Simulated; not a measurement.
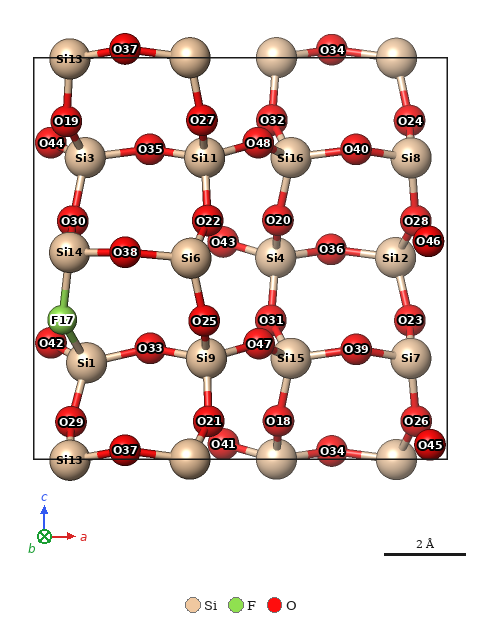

*The input geometry (ball-and-stick view of the cell of the calculation, along the b axis; atoms are numbered from 1 in the order of the input).*

Near neighbours in the crystal (not all of them lie inside the picture): Si has 1 F at 1.77 to 1.85 Å and 3 O at 1.60 to 1.62 Å; Si has 4 O at 1.62 to 1.67 Å; F has 2 Si at 1.77 to 1.85 Å; O has 2 Si at 1.60 to 1.67 Å.

Si16O31F: single-point calculation (part 1 of 2)

System: Si16O31F (defect cell, 48 atoms in the cell).
Method: DFT PBE, scalar-relativistic, plane waves, PAW, spin-polarised.

The structure derives from an entry of the Crystallography Open Database. Figures and captions count atoms from 1; the log counts them from 0 in places.

Input:
```yaml
crystal:
  lattice:
    - [10.217, 0.0, 0.0]
    - [0.0, 7.9579, 0.0]
    - [0.0, 0.0, 9.913]
  atoms:
    - { symbol: Si, position: [0.1280961212, 0.4154141099, 0.2403069543] }
    - { symbol: Si, position: [0.5869357213, 0.8222311294, 0.0003171142] }
    - { symbol: Si, position: [0.1247387943, 0.4010517986, 0.7512817323] }
    - { symbol: Si, position: [0.5851734932, 0.8195975303, 0.5020253835] }
    - { symbol: Si, position: [0.3778264811, 0.1018667918, 0.0002034652] }
    - { symbol: Si, position: [0.3801016766, 0.1012991975, 0.5006682058] }
    - { symbol: Si, position: [0.9117101364, 0.6839793121, 0.2509422871] }
    - { symbol: Si, position: [0.9124429307, 0.6770080774, 0.7505995239] }
    - { symbol: Si, position: [0.4177418642, 0.31932586, 0.2508631988] }
    - { symbol: Si, position: [0.8770365345, 0.8987797087, -0.0009797734] }
    - { symbol: Si, position: [0.4133466498, 0.3228808321, 0.7510438554] }
    - { symbol: Si, position: [0.8749080649, 0.8957044224, 0.5022744291] }
    - { symbol: Si, position: [0.087560122, 0.1755393897, -0.0026497219] }
    - { symbol: Si, position: [0.0868906681, 0.1700571163, 0.5152014041] }
    - { symbol: Si, position: [0.6224524986, 0.6036415035, 0.2512213691] }
    - { symbol: Si, position: [0.6223524494, 0.6008382874, 0.7513015978] }
    - { symbol: F, position: [0.069029113, 0.2405401735, 0.3471092221] }
    - { symbol: O, position: [0.5917774847, 0.65535623, 0.0956856253] }
    - { symbol: O, position: [0.0789013985, 0.2396905628, 0.8416446398] }
    - { symbol: O, position: [0.5905132049, 0.6515914269, 0.595528518] }
    - { symbol: O, position: [0.4231889236, 0.2600296541, 0.09443423] }
    - { symbol: O, position: [0.4207624932, 0.2603441116, 0.594665762] }
    - { symbol: O, position: [0.9094545712, 0.8517047656, 0.3456355585] }
    - { symbol: O, position: [0.9086488622, 0.8458062859, 0.8437427726] }
    - { symbol: O, position: [0.4122167565, 0.1517968375, 0.3450080494] }
    - { symbol: O, position: [0.924739756, 0.7431206656, 0.0948118718] }
    - { symbol: O, position: [0.4068618154, 0.1546243744, 0.8444729477] }
    - { symbol: O, position: [0.9238497787, 0.7380941649, 0.5939833898] }
    - { symbol: O, position: [0.0902720285, 0.3452186955, 0.093322428] }
    - { symbol: O, position: [0.0945955792, 0.3477474746, 0.5932051676] }
    - { symbol: O, position: [0.5732219207, 0.7587655562, 0.3458957588] }
    - { symbol: O, position: [0.5758876549, 0.7582579408, 0.8449729244] }
    - { symbol: O, position: [0.2817565111, 0.4305797006, 0.2762544584] }
    - { symbol: O, position: [0.7206772483, 0.9339809225, 0.0204632743] }
    - { symbol: O, position: [0.2807805259, 0.4372912614, 0.7720479441] }
    - { symbol: O, position: [0.7189283499, 0.9313912325, 0.5227164404] }
    - { symbol: O, position: [0.2208905087, 0.0660092235, 0.0221735953] }
    - { symbol: O, position: [0.2211309571, 0.0626554593, 0.5155669291] }
    - { symbol: O, position: [0.7797283106, 0.571044008, 0.2735582612] }
    - { symbol: O, position: [0.7792073512, 0.5657218436, 0.77188261] }
    - { symbol: O, position: [0.4588050391, -0.0666319826, 0.0379282219] }
    - { symbol: O, position: [0.0418503274, 0.5720242584, 0.2899006083] }
    - { symbol: O, position: [0.4579435095, -0.0681886901, 0.5413556551] }
    - { symbol: O, position: [0.0414747711, 0.5673681567, 0.7886161029] }
    - { symbol: O, position: [-0.0419063287, 0.0686047006, 0.0359678393] }
    - { symbol: O, position: [-0.0456124167, 0.0677148211, 0.5429751003] }
    - { symbol: O, position: [0.544833834, 0.4313567837, 0.2879733894] }
    - { symbol: O, position: [0.5427330264, 0.4306799193, 0.7887453528] }
magnetization:
  spin_polarized: true
basis:
  ecutwfc: 420
  fft_grid_basis: typed
kpoints:
  mp_grid: { grid: [1, 2, 1] }
hamiltonian:
  xc: pbe
  pseudopotentials: { kind: paw }
scf:
  occupations: { method: gaussian, width: 0.05 }
  n_extra_bands: 18
output:
  forces: true
  stress: false
  eigenvalues: true
  bader: false
  write_density: false
  volumetric_format: npy
  populations: true
  band_densities:
    - { e_range: [-0.25, 0.25] }
    - { e_range: [-1.2, 0.0] }
    - { e_range: [0.0, 1.2] }
    - { e_range: [0.85, 1.25] }
  dos:
    e_range: [-30, 8]
    de: 0.02
    method: { smearing: { sigma: 0.03, scheme: gaussian } }
    projected: { site_lists: { F: [F], O: [O], Si: [Si] } }
checkpoint:
  read: start.run
  write: ck
  compress: false
  write_wavefunctions: false
  write_every: 100000
```

Command:
```bash
dft run input.yaml --threads 4 --pin off --max-ram 10240MiB --backend cpu --events-out ev --progress --plain --runs-dir out
```

Output:
```
Warning: checkpoint.read: spin seed differs: saved f0bc3f9c15db…, current 083a080d8c0e…; the loaded state replaces the seed-built initial guess (but the starting_ns of a DFT+U solve that opens without the state's occupation matrices), so the run may converge into the producing seed's basin, or, where the symmetry group that follows from this deck's starting moments and starting_ns does not hold the saved magnetisation, lose that magnetisation at its first build. Where atoms have moved since the state was saved, this difference can also decide whether moments are moved with them. A self-consistent run of this deck without the state starts from its starting moments and, under a DFT+U term, its starting_ns
scf.n_extra_bands = 18 over 129 filled bands (N_el = 257.0): the run solves 147 bands
Engine: dft, aarch64-unknown-linux-gnu
Pseudopotentials: kind: paw
Pseudopotential: Si, paw, valence charge 4, recommended cutoff 420 eV (normal), Si.paw
Pseudopotential: F, paw, valence charge 7, recommended cutoff 420 eV (normal), F.paw
Pseudopotential: O, paw, valence charge 6, recommended cutoff 420 eV (normal), O.paw
Functional definition: PBE
  parameter kappa = 0.804
  parameter beta = 0.06672455060314922
  exchange = pbe_x(kappa = kappa, mu = beta*pi^2/3)
  correlation = pbe_c(beta = beta)
Crystal: 48 atoms, lattice volume = 805.985 Å³
Basis set: ecut = 420 eV, 15793 PW (Γ), exchange–correlation on 144×108×144 points (8 copies of the dense FFT grid, shifted against one another)
Bands: 147, of which v1, the nominal top of the filled ones, is band 129 counted from 1 (128 counted from 0)
Symmetry: 1 space group operations
Space group: P1 (ITA 1), of the structure as read, at distance tolerance 9.3e-5 Å
k-points: 2
Non-local potential: Si, projectors of the file, l = 0: 2, l = 1: 2, l = 2: 2
Non-local potential: F, projectors of the file, l = 0: 2, l = 1: 2, l = 2: 1
Non-local potential: O, projectors of the file, l = 0: 2, l = 1: 2, l = 2: 1
PAW form: soft (Blöchl's): semilocal exchange-correlation on the pseudo side does not see the compensation charge
PAW one-centre angular grid: Si, 110 points (default); XC on 64 Gauss nodes
PAW one-centre angular grid: F, 110 points (default); XC on 64 Gauss nodes
PAW one-centre angular grid: O, 110 points (default); XC on 64 Gauss nodes
Initial density: read from a saved state, or passed on in memory by an earlier SCF of this step, an earlier step, the calling program or the single point that the run made first
Stability of the state it starts from, as read at its close in the collinear treatment: not read negative (Ritz values of 1 − χ₀K, real part plus size of imaginary part, from 0.82 to 0.88, by its mixing steps under no symmetry); its run was given moments
Initial wavefunctions: pseudopotential atomic-orbital guess
Functional: x = pbe(κ = 0.804, μ = 0.2195149727645171), c = pbe(β = 0.06672455060314922)
iter 1 solved again at ethr=1.09e-7 eV; its pass at ethr=3.10e-3 eV (dr2=2.79e-4 eV) is discarded
SCF iter   1: F=—  HF=-28621.881015 eV  |F-HF|=—  |Δ(HF+E_count)|=         —  Δρ=3.78e-7 (↑3.78e-7 ↓3.54e-7)  dr2=4.78e-9  dr2_m=1.09e-10  M=0.000 μB ∫|m|=0.000 μB  β_m=0.30  ethr=1.09e-7  ⟨swp⟩=6.5  Hψ=5456  notcnv=0  defer=2
eigensolver tolerance schedule: the retry pair's looser diagonalisation over-reported the residual by 58335.42 of it (diagonalisation noise at an unbounded share of the residual, at the tolerance the schedule requests for it); recorded, not acted on — ethr = c·dr2/N_el stays at c = 1.0e-1
preconditioner: auto → Resta (q_TF=auto, 2.255 Å⁻¹)  ε∞=2.9  [insulator: Δε(μ)=0.542 eV  Ē_g=15.010 eV  σ=0.050 eV  W_gap=1.00  n_scr=156 (ndim 8)  ℏωp=20.9 eV  f_vac=0.301  D(μ)=0.00/eV (n_scr^D=0)  ε∞_Penn≈2.9]
spin=Collinear: Resta preconditioning applied to the charge; magnetization (m = ρ↑ − ρ↓) channel mixes plain (no charge-response kernel on spin).
SCF iter   2: F=—  HF=-28621.881757 eV  |F-HF|=—  |Δ(HF+E_count)|=   7.42e-4  Δρ=2.46e-7 (↑2.46e-7 ↓2.14e-7)  dr2=2.45e-9  dr2_m=6.39e-11  M=0.000 μB ∫|m|=0.000 μB  β_m=0.43  ethr=1.86e-12  ⟨swp⟩=17.5  Hψ=2895  notcnv=0
SCF iter   3: F=-28621.881757 eV  HF=-28621.881757 eV  |F-HF|=2.58e-9  |Δ(HF+E_count)|=   2.09e-9  Δρ=1.50e-7 (↑1.50e-7 ↓1.45e-7)  dr2=1.31e-9  dr2_m=2.86e-11  M=0.000 μB ∫|m|=0.000 μB  ethr=1.00e-12  ⟨swp⟩=1.0  Hψ=1244  notcnv=0
SCF 1 converged in 3 iterations: F = -28621.881757 eV  dr2 = 1.31e-9
  greatest PAW one-centre occupation: 0.932 electrons in one spin orbital (limit 2), on the F atom at site 16 (counted from 0), in its partial waves of l = 0
SCF converged after 3 iterations
Magnetization: 0.0000 μB (128.5000 up, 128.5000 down)
Absolute magnetization: 0.0000 μB (∫|ρ↑−ρ↓|, with the PAW one-centre terms)
Spin contamination: 0.0000 ħ² per cell (⟨S²⟩ above its minimum at these occupations)
Per-site moments (μB) at R_I (Å): [(1.7141517933401195e-7, 0.6614668644353365), (5.036470172227022e-10, 0.6695947493329669), (1.6768690559171093e-8, 0.6667210626829587), (-3.4624107900023553e-10, 0.6701308463623061), (-3.0819584608731025e-9, 0.6679920729833151), (1.992263179779262e-8, 0.6669719474290443), (2.42427161206685e-8, 0.6695555507030583), (-3.13121795036655e-9, 0.6703915418345138), (1.971924940440259e-8, 0.6672124523105992), (4.3261672736445917e-10, 0.6710470834857996), (-3.8283396762450805e-9, 0.6680868745282378), (2.121589657466608e-8, 0.6714576212950103), (1.987209371996071e-8, 0.6677402991478403), (1.7236159741442938e-7, 0.6615230033382079), (-1.0450009553543293e-9, 0.6704027208152292), (1.2475636180276022e-11, 0.6693575299762891), (2.990375625204217e-7, 0.7291405225832329), (-1.0467444452528121e-8, 0.6708442587162465), (2.7655656539758675e-8, 0.6716113670880196), (-1.341091737157465e-8, 0.6714529243650398), (9.980883152011445e-9, 0.6690097909025315), (2.1002033674886943e-8, 0.6705802069154179), (-7.960316476711578e-9, 0.6725458580606951), (-4.201720323336857e-9, 0.6716744690533356), (1.7643728120818515e-8, 0.6715243628600113), (-1.2183522594138401e-8, 0.6695555507030583), (-6.569144968659092e-9, 0.6711786175816157), (1.5947187853159746e-9, 0.6714576212950103), (-3.366622180292171e-7, 0.6631381757440199), (-4.2319103101723066e-7, 0.665600375063313), (-7.692450352331343e-9, 0.6708261944277429), (-9.36268004919878e-9, 0.67065084136619), (-4.0336556962505146e-7, 0.6659398456450087), (-2.728106603990969e-8, 0.6747540016611318), (-5.750227209370221e-9, 0.6736857255418676), (-2.1911837169528535e-8, 0.6729465274582914), (-8.439515661552365e-9, 0.674784905144715), (-4.5265068632295277e-7, 0.6666201396203842), (-2.663933095215664e-8, 0.6748270178442936), (-2.4238846557180096e-8, 0.6755256845680354), (-2.7951298036207484e-8, 0.6679920729833151), (-3.729799915029677e-7, 0.6614668644353365), (-1.7416073807085942e-8, 0.6669719474290443), (-7.80177439649503e-9, 0.6667210626829587), (-3.768333478462248e-8, 0.6677402991478403), (-3.8184959355391084e-7, 0.6615230033382079), (-1.2871248846417652e-8, 0.6672124523105992), (-2.5765301160321304e-8, 0.6680868745282378)]
Free energy (F): -28621.881757 eV
Harris-Foulkes:  -28621.881757 eV  (|F-HF|=2.58e-9)
Internal energy: -28621.881757 eV  (E = F + TS)
E sigma→0 (E₀):  -28621.881757 eV
Fermi energy:    5.504089 eV
--- Per-component energies (eV) ---
  E_band       = -1782.900394
  E_kinetic    = 6445.326056
  E_local      = -22272.983073  (includes V_loc(G=0)·N_el)
  E_nonlocal   = 1941.975130
  E_hartree    = 8572.575751
  E_xc         = -3268.842728
  E_vxc        = -3794.447149  (∫ρ·V_xc dr)
  E_paw        = -13335.044602  (= ΣΔE_a)
  E_vpaw       = -1248.003595  (= ΣTr[D̂ρ^β])
  E_aug_tail   = 0.081740  (compensation charges beyond the density's cutoff)
  E_ewald      = -6704.970031
  E_smearing   = -0.000000  (= −TS)
  E_closure    = 0.000000  (closes the sum)
  Σ components = -28621.881757   (vs F -28621.881757, Δ=0.00e0)
```

The run behind this (48 atoms in its input, 3 SCF iterations) needed 14 s (wall time) on 4 threads of Arm Neoverse V2, with a peak memory of 2.2 GiB. The host was shared with other jobs. The program was a development build.
